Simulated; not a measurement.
# Molecular dynamics, with input and output: C₁₀H₁₁F₅O₃Si (part 1 of 4)

C₁₀H₁₁F₅O₃Si, computed with RKS PBE-d4/6-31G*.

The geometry comes from this level: r2SCAN-D4/def2-SVP. Figures and captions count atoms from 1; the log counts them from 0 in places.

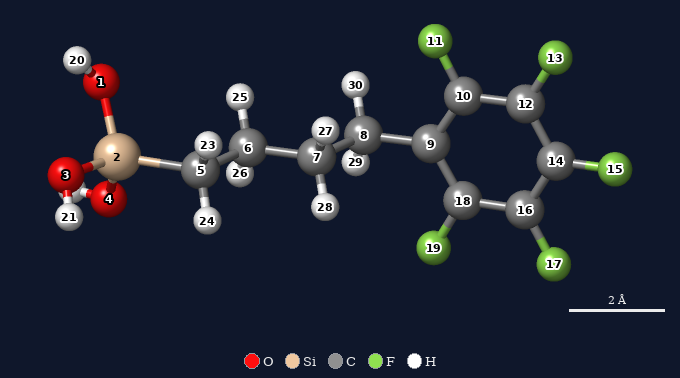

**Figure 1.** The structure as given in the input (ball-and-stick view, seen at a tilt; atoms are numbered from 1 in the order of the input).

## The input
```yaml
crystal:
  periodic: [false, false, false]
  atoms:
    - {symbol: O, position_ang: [-4.179136, 1.500988, -1.959719]}
    - {symbol: Si, position_ang: [-4.197517, 0.422962, -0.698730]}
    - {symbol: O, position_ang: [-5.480221, 0.920270, 0.240726]}
    - {symbol: O, position_ang: [-4.377321, -1.105998, -1.313997]}
    - {symbol: C, position_ang: [-2.596982, 0.374683, 0.248862]}
    - {symbol: C, position_ang: [-1.389461, 0.034208, -0.632288]}
    - {symbol: C, position_ang: [-0.068186, 0.023160, 0.130107]}
    - {symbol: C, position_ang: [1.123717, -0.338417, -0.766203]}
    - {symbol: C, position_ang: [2.427039, -0.338109, -0.019455]}
    - {symbol: C, position_ang: [3.211829, 0.814909, 0.082649]}
    - {symbol: F, position_ang: [2.821614, 1.935662, -0.530737]}
    - {symbol: C, position_ang: [4.407835, 0.840256, 0.803098]}
    - {symbol: F, position_ang: [5.135673, 1.950363, 0.871466]}
    - {symbol: C, position_ang: [4.833180, -0.313929, 1.465493]}
    - {symbol: F, position_ang: [5.965625, -0.304145, 2.157978]}
    - {symbol: C, position_ang: [4.068011, -1.480650, 1.391596]}
    - {symbol: F, position_ang: [4.472098, -2.579508, 2.020815]}
    - {symbol: C, position_ang: [2.877116, -1.473053, 0.662569]}
    - {symbol: F, position_ang: [2.157274, -2.597547, 0.617648]}
    - {symbol: H, position_ang: [-4.672013, 2.315286, -1.805407]}
    - {symbol: H, position_ang: [-5.631924, 0.438626, 1.061828]}
    - {symbol: H, position_ang: [-5.032636, -1.197092, -2.016455]}
    - {symbol: H, position_ang: [-2.448701, 1.354114, 0.741685]}
    - {symbol: H, position_ang: [-2.685615, -0.365122, 1.067656]}
    - {symbol: H, position_ang: [-1.326569, 0.761104, -1.463349]}
    - {symbol: H, position_ang: [-1.551150, -0.951313, -1.105269]}
    - {symbol: H, position_ang: [0.109579, 1.013973, 0.586716]}
    - {symbol: H, position_ang: [-0.124191, -0.698499, 0.965432]}
    - {symbol: H, position_ang: [0.962529, -1.336465, -1.204949]}
    - {symbol: H, position_ang: [1.188514, 0.379284, -1.599765]}
basis:
  gaussian: {orbitals: "6-31G*"}
hamiltonian: {xc: {name: PBE}, dispersion: d4}
md: {timestep: 0.5 fs, n_steps: 25, ensemble: nve, temperature: 700, initial_velocities: maxwell_boltzmann, seed: 622}
scf: {omitted_lower_state_checks: [starts]}
```

Hardware: 2 CPU threads, shared host.

Launch command:
```bash
dft run in.yaml --threads 2 --pin off --events-out ev --progress --plain --max-ram 32768MiB --backend cuda --devices 0, --max-vram 18GiB
```

## What the program printed
```
Functional definition: PBE
  name "PBE"
  cite "Perdew, Burke & Ernzerhof, Phys. Rev. Lett. 77, 3865 (1996) doi:10.1103/PhysRevLett.77.3865"
  parent pbe
  parameter kappa = 0.804
  parameter beta = 0.06672455060314922
  exchange = pbe_x(kappa = kappa, mu = beta*pi^2/3)
  correlation = pbe_c(beta = beta)
these checks for a lower state are left out or cut short: starts
3361 factors; their error is unknown
mean field evaluation 1: about -38091.6263 eV, gradient 1.1e2 eV
mean field evaluation 2: about -38046.3110 eV, gradient 1.8e2 eV
mean field evaluation 4: about -38117.2074 eV, gradient 1.4e1 eV
mean field evaluation 8: about -38117.7082 eV, gradient 4.1e-1 eV
mean field evaluation 16: about -38117.4193 eV, gradient 8.8e-3 eV
mean field -38117.41931370 eV, -1400.7893228637 hartree, gradient 2.9e-5 eV, S^2 0.000000; 0 other end points of the search recorded, 0 dependent functions left out
the calculation of the forces begins
reference -38117.41935904 eV, -1400.7893245299 hartree; 77, 77 occupied and 234, 234 virtual orbitals, 3361 factors
md step     0: t =     0.00 fs  T =   700.0 K  F+E_penalty+E_count = -38118.34156036 eV  E_kin = 2.533496 eV  conserved = -38115.80806438 eV  (34 SCF iters)
these checks for a lower state are left out or cut short: starts, cluster_reference, orbital_swaps, neighbouring_geometries, increment
3361 factors; their error is unknown
mean field -38117.35875163 eV, -1400.7870972485 hartree, gradient 2.6e-5 eV, S^2 0.000000; 0 other end points of the search recorded, 0 dependent functions left out
the calculation of the forces begins
reference -38117.35879694 eV, -1400.7870989138 hartree; 77, 77 occupied and 234, 234 virtual orbitals, 3361 factors
md step     1: t =     0.50 fs  T =   683.6 K  F+E_penalty+E_count = -38118.28127955 eV  E_kin = 2.474184 eV  conserved = -38115.80709566 eV  (33 SCF iters, 3 dispersion substeps)
[... from here on the SCF iterations and repeated set-up lines of each step are left out, up to the last step ...]
md step     2: t =     1.00 fs  T =   650.9 K  F+E_penalty+E_count = -38118.16065761 eV  E_kin = 2.355676 eV  conserved = -38115.80498163 eV  (33 SCF iters, 3 dispersion substeps)
md step     3: t =     1.50 fs  T =   610.8 K  F+E_penalty+E_count = -38118.01316569 eV  E_kin = 2.210514 eV  conserved = -38115.80265193 eV  (33 SCF iters, 3 dispersion substeps)
md step     4: t =     2.00 fs  T =   573.0 K  F+E_penalty+E_count = -38117.87499281 eV  E_kin = 2.073729 eV  conserved = -38115.80126423 eV  (33 SCF iters, 3 dispersion substeps)
md step     5: t =     2.50 fs  T =   543.3 K  F+E_penalty+E_count = -38117.76778179 eV  E_kin = 1.966409 eV  conserved = -38115.80137273 eV  (33 SCF iters, 3 dispersion substeps)
md step     6: t =     3.00 fs  T =   521.6 K  F+E_penalty+E_count = -38117.69036711 eV  E_kin = 1.887801 eV  conserved = -38115.80256592 eV  (34 SCF iters, 3 dispersion substeps)
md step     7: t =     3.50 fs  T =   503.1 K  F+E_penalty+E_count = -38117.62469183 eV  E_kin = 1.820791 eV  conserved = -38115.80390073 eV  (34 SCF iters, 3 dispersion substeps)
md step     8: t =     4.00 fs  T =   482.2 K  F+E_penalty+E_count = -38117.54982814 eV  E_kin = 1.745228 eV  conserved = -38115.80459980 eV  (34 SCF iters, 3 dispersion substeps)
md step     9: t =     4.50 fs  T =   455.8 K  F+E_penalty+E_count = -38117.45398081 eV  E_kin = 1.649575 eV  conserved = -38115.80440604 eV  (34 SCF iters, 3 dispersion substeps)
md step    10: t =     5.00 fs  T =   424.2 K  F+E_penalty+E_count = -38117.33887759 eV  E_kin = 1.535357 eV  conserved = -38115.80352039 eV  (34 SCF iters, 3 dispersion substeps)
md step    11: t =     5.50 fs  T =   390.9 K  F+E_penalty+E_count = -38117.21711140 eV  E_kin = 1.414759 eV  conserved = -38115.80235262 eV  (34 SCF iters, 3 dispersion substeps)
md step    12: t =     6.00 fs  T =   360.5 K  F+E_penalty+E_count = -38117.10601902 eV  E_kin = 1.304716 eV  conserved = -38115.80130320 eV  (34 SCF iters, 3 dispersion substeps)
md step    13: t =     6.50 fs  T =   337.3 K  F+E_penalty+E_count = -38117.02146287 eV  E_kin = 1.220815 eV  conserved = -38115.80064763 eV  (34 SCF iters, 3 dispersion substeps)
md step    14: t =     7.00 fs  T =   324.1 K  F+E_penalty+E_count = -38116.97340549 eV  E_kin = 1.172896 eV  conserved = -38115.80050994 eV  (34 SCF iters, 3 dispersion substeps)
md step    15: t =     7.50 fs  T =   321.3 K  F+E_penalty+E_count = -38116.96388286 eV  E_kin = 1.163018 eV  conserved = -38115.80086455 eV  (34 SCF iters, 3 dispersion substeps)
md step    16: t =     8.00 fs  T =   327.7 K  F+E_penalty+E_count = -38116.98741244 eV  E_kin = 1.185869 eV  conserved = -38115.80154312 eV  (34 SCF iters, 3 dispersion substeps)
md step    17: t =     8.50 fs  T =   340.2 K  F+E_penalty+E_count = -38117.03368216 eV  E_kin = 1.231419 eV  conserved = -38115.80226282 eV  (34 SCF iters, 3 dispersion substeps)
md step    18: t =     9.00 fs  T =   356.2 K  F+E_penalty+E_count = -38117.09198380 eV  E_kin = 1.289267 eV  conserved = -38115.80271638 eV  (34 SCF iters, 3 dispersion substeps)
md step    19: t =     9.50 fs  T =   373.8 K  F+E_penalty+E_count = -38117.15581620 eV  E_kin = 1.353051 eV  conserved = -38115.80276512 eV  (34 SCF iters, 3 dispersion substeps)
md step    20: t =    10.00 fs  T =   392.9 K  F+E_penalty+E_count = -38117.22467240 eV  E_kin = 1.422026 eV  conserved = -38115.80264673 eV  (35 SCF iters, 3 dispersion substeps)
md step    21: t =    10.50 fs  T =   413.7 K  F+E_penalty+E_count = -38117.30025197 eV  E_kin = 1.497361 eV  conserved = -38115.80289118 eV  (34 SCF iters, 3 dispersion substeps)
md step    22: t =    11.00 fs  T =   435.1 K  F+E_penalty+E_count = -38117.37867639 eV  E_kin = 1.574857 eV  conserved = -38115.80381896 eV  (34 SCF iters, 3 dispersion substeps)
md step    23: t =    11.50 fs  T =   453.4 K  F+E_penalty+E_count = -38117.44605810 eV  E_kin = 1.640990 eV  conserved = -38115.80506802 eV  (34 SCF iters, 3 dispersion substeps)
md step    24: t =    12.00 fs  T =   463.7 K  F+E_penalty+E_count = -38117.48391831 eV  E_kin = 1.678123 eV  conserved = -38115.80579549 eV  (34 SCF iters, 3 dispersion substeps)
these checks for a lower state are left out or cut short: starts, cluster_reference, orbital_swaps, neighbouring_geometries, increment
3361 factors; their error is unknown
mean field -38116.56401890 eV, -1400.7578913595 hartree, gradient 2.6e-5 eV, S^2 0.000000; 0 other end points of the search recorded, 0 dependent functions left out
the calculation of the forces begins
reference -38116.56406460 eV, -1400.7578930390 hartree; 77, 77 occupied and 234, 234 virtual orbitals, 3361 factors
these checks for a lower state are left out or cut short: starts
3361 factors; their error is unknown
mean field -38116.56401890 eV, -1400.7578913595 hartree, gradient 2.5e-5 eV, S^2 0.000000; 0 other end points of the search recorded, 0 dependent functions left out
the calculation of the forces begins
reference -38116.56406460 eV, -1400.7578930390 hartree; 77, 77 occupied and 234, 234 virtual orbitals, 3361 factors
md step    25: t =    12.50 fs  T =   463.1 K  F+E_penalty+E_count = -38117.48145517 eV  E_kin = 1.676043 eV  conserved = -38115.80541170 eV  (35 SCF iters, 3 dispersion substeps)
```

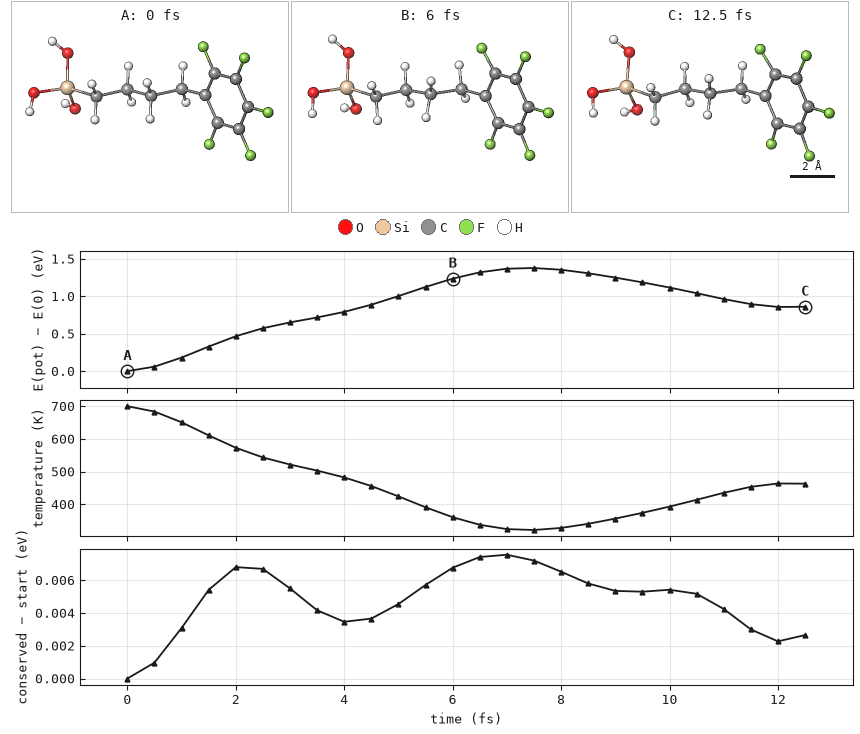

**Figure 2.** Frames of the molecular dynamics (ball-and-stick, seen at a tilt) above the curves, on which the letters mark them. The trajectory kept here has 26 frames over 12.5 fs. The temperature starts at 700 K, ranges from 321 to 700 K and averages 385 K over the second half. The potential energy ends 0.860 eV above its first value. The conserved quantity stays within 0.0076 eV. After an unweighted best fit of the last frame on the first, the root-mean-square displacement is 0.14 Å, and H22 has moved furthest (0.37 Å).

```
Total energy: -38117.48150087 eV, -1400.7916082002 hartree
Atom 0 at    -4.102508     1.516068    -2.001278 Å, force     0.004531    -0.423631    -0.132908 eV/Å
Atom 1 at    -4.248800     0.437278    -0.741061 Å, force     1.214529     0.977322     1.037438 eV/Å
Atom 2 at    -5.537449     0.923253     0.229456 Å, force     0.033747    -0.132868    -0.621217 eV/Å
Atom 3 at    -4.259984    -1.123311    -1.238974 Å, force    -0.791167    -1.013410    -0.560779 eV/Å
Atom 4 at    -2.646843     0.364861     0.293283 Å, force    -0.635793     0.126231     0.141548 eV/Å
Atom 5 at    -1.472551     0.086041    -0.617566 Å, force     0.713573     0.432970    -0.384415 eV/Å
Atom 6 at    -0.102305     0.113648     0.058413 Å, force     0.333015     0.431857    -0.259280 eV/Å
Atom 7 at     1.086653    -0.356404    -0.817149 Å, force     1.179215     0.793584     2.157009 eV/Å
Atom 8 at     2.441755    -0.357321     0.028110 Å, force    -1.608471    -0.737549    -0.725228 eV/Å
Atom 9 at     3.238729     0.769639     0.099565 Å, force    -0.040022     1.249290     0.560375 eV/Å
Atom 10 at     2.684181     1.885938    -0.418963 Å, force     0.493929     0.639640    -0.366808 eV/Å
Atom 11 at     4.450868     0.868767     0.828404 Å, force    -0.571905     0.504864    -1.155071 eV/Å
Atom 12 at     5.217072     2.003535     0.778195 Å, force    -0.637761    -1.003541     0.326826 eV/Å
Atom 13 at     4.852644    -0.304359     1.464382 Å, force     1.778218     0.887530     0.745479 eV/Å
Atom 14 at     6.004316    -0.359104     2.145770 Å, force     0.636722     0.300744     0.242741 eV/Å
Atom 15 at     4.121867    -1.447387     1.429318 Å, force    -2.923893    -1.509676    -0.665202 eV/Å
Atom 16 at     4.410574    -2.607196     2.013985 Å, force     1.086004    -0.296897     0.612493 eV/Å
Atom 17 at     2.883589    -1.448842     0.760784 Å, force    -0.013556    -0.482642    -1.258845 eV/Å
Atom 18 at     2.232779    -2.627374     0.560214 Å, force     0.178148     0.160857     0.626288 eV/Å
Atom 19 at    -4.634867     2.320324    -1.943904 Å, force    -0.269877     0.317374     0.105229 eV/Å
Atom 20 at    -5.520230     0.282602     0.959661 Å, force    -0.299761    -0.048845     0.548559 eV/Å
Atom 21 at    -5.066168    -1.450899    -1.693855 Å, force     0.240531     0.129067    -0.024182 eV/Å
Atom 22 at    -2.487206     1.271133     0.894355 Å, force    -0.049092     0.304784    -0.001790 eV/Å
Atom 23 at    -2.725414    -0.464718     1.018181 Å, force    -0.133374    -0.043462     0.132108 eV/Å
Atom 24 at    -1.516140     0.756184    -1.487313 Å, force     0.193240     0.235487    -0.189130 eV/Å
Atom 25 at    -1.598840    -0.909144    -1.008987 Å, force    -0.163087    -0.905525    -0.517432 eV/Å
Atom 26 at     0.186316     1.124781     0.415822 Å, force    -0.300962    -0.032370    -0.040859 eV/Å
Atom 27 at    -0.197555    -0.488706     0.939156 Å, force     0.108780    -0.784181     1.033950 eV/Å
Atom 28 at     0.936596    -1.272035    -1.368211 Å, force    -0.071301    -0.764239    -0.070026 eV/Å
Atom 29 at     1.206218     0.453718    -1.496862 Å, force     0.315841     0.687236    -1.296867 eV/Å
Dipole moment:    -0.706944    -0.049540    -0.030453 e Å
Checks for a lower state left out: starts
```

## Trajectory as extended XYZ (Å, eV, eV/Å), 26 frames, from step=0 to step=25
```
30
Properties=species:S:1:pos:R:3:forces:R:3 step=0 time_fs=0.0 energy=-38118.34156 temperature=700.0
O    -4.1791    1.5010   -1.9597    0.2992  -0.2206  -0.3808
Si   -4.1975    0.4230   -0.6987    0.0036  -0.0390   0.0470
O    -5.4802    0.9203    0.2407   -0.2430   0.4653  -0.2694
O    -4.3773   -1.1060   -1.3140    0.3788  -0.3127   0.2825
C    -2.5970    0.3747    0.2489    0.0543   0.0204   0.2008
C    -1.3895    0.0342   -0.6323   -0.0077  -0.0400  -0.1751
C    -0.0682    0.0232    0.1301   -0.0026   0.0354   0.1590
C     1.1237   -0.3384   -0.7662    0.0293  -0.0314  -0.1199
C     2.4270   -0.3381   -0.0195   -0.0138   0.0086   0.0188
C     3.2118    0.8149    0.0826    0.0977  -0.4135   0.1823
F     2.8216    1.9357   -0.5307   -0.1947   0.5849  -0.3202
C     4.4078    0.8403    0.8031   -0.2596  -0.3867  -0.0145
F     5.1357    1.9504    0.8715    0.4015   0.6176   0.0379
C     4.8332   -0.3139    1.4655   -0.4071  -0.0094  -0.2727
F     5.9656   -0.3041    2.1580    0.6355   0.0060   0.3918
C     4.0680   -1.4807    1.3916   -0.1473   0.3891  -0.2105
F     4.4721   -2.5795    2.0208    0.2219  -0.6116   0.3490
C     2.8771   -1.4731    0.6626    0.2227   0.4059  -0.0250
F     2.1573   -2.5975    0.6176   -0.3693  -0.5888  -0.0216
H    -4.6720    2.3153   -1.8054   -0.2868   0.4175   0.1366
H    -5.6319    0.4386    1.0618   -0.0228  -0.3012   0.4270
H    -5.0326   -1.1971   -2.0165   -0.3694   0.0137  -0.3702
H    -2.4487    1.3541    0.7417    0.0035   0.0302   0.0007
H    -2.6856   -0.3651    1.0677    0.0130  -0.0296   0.0282
H    -1.3266    0.7611   -1.4633    0.0002   0.0381  -0.0294
H    -1.5512   -0.9513   -1.1053   -0.0082  -0.0422  -0.0135
H     0.1096    1.0140    0.5867    0.0102   0.0508   0.0204
H    -0.1242   -0.6985    0.9654    0.0011  -0.0411   0.0387
H     0.9625   -1.3365   -1.2049   -0.0254  -0.0453  -0.0416
H     1.1885    0.3793   -1.5998   -0.0148   0.0297  -0.0564
```

The run behind this (30 atoms in its input) took 95 s of wall time on one NVIDIA H100 GPU, with 2 threads of AMD EPYC 7R13. The machine and GPU were shared, and the program was a development build.
